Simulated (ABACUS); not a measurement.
AsP

```xyz
6
Lattice="-1.8426 3.1915 0.0000 3.6853 0.0000 0.0000 0.0000 0.0000 -9.9788" Properties=species:S:1:pos:R:3 pbc="T T T"
As    1.8427    1.0638   -8.9225
As    0.0000    2.1277   -5.5962
As    0.0000    0.0000   -2.2700
P     0.0000    0.0000   -7.7088
P     1.8427    1.0638   -4.3826
P     0.0000    2.1277   -1.0564
```

Space group R3m; a structure from a database of computed crystals, not necessarily the ambient phase.

All numbers below come from ABACUS Kohn-Sham DFT of a periodic cell, PBE, PseudoDojo NC SR 0.4.1 PBE standard in ABACUS.

**What will maps of the valence pseudo-density and electron localisation function show?**

As–P (2.45 Å): ρ at the midpoint is about 0.53 e/Å³; the ELF peaks at about 0.85 between the atoms, as expected for localised, covalent bonding.

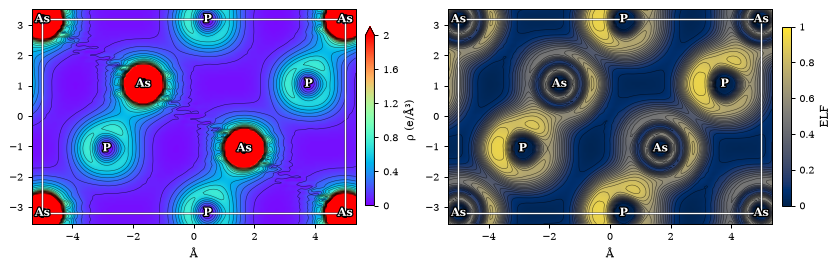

Computed valence pseudo-density and electron localisation function on the (110) plane of the conventional cell, in this order. 

The density is the valence pseudo-density of a pseudopotential calculation; it isn't the true density close to the nuclei.

The PBE single point behind this (2 atoms in its input) took 6.5 s of wall time on 4 MPI ranks of Intel Xeon 6975P-C (Granite Rapids). The command was `OMP_NUM_THREADS=1 mpirun -np 4 abacus > log`. The host was shared with other jobs, which can slow a run.
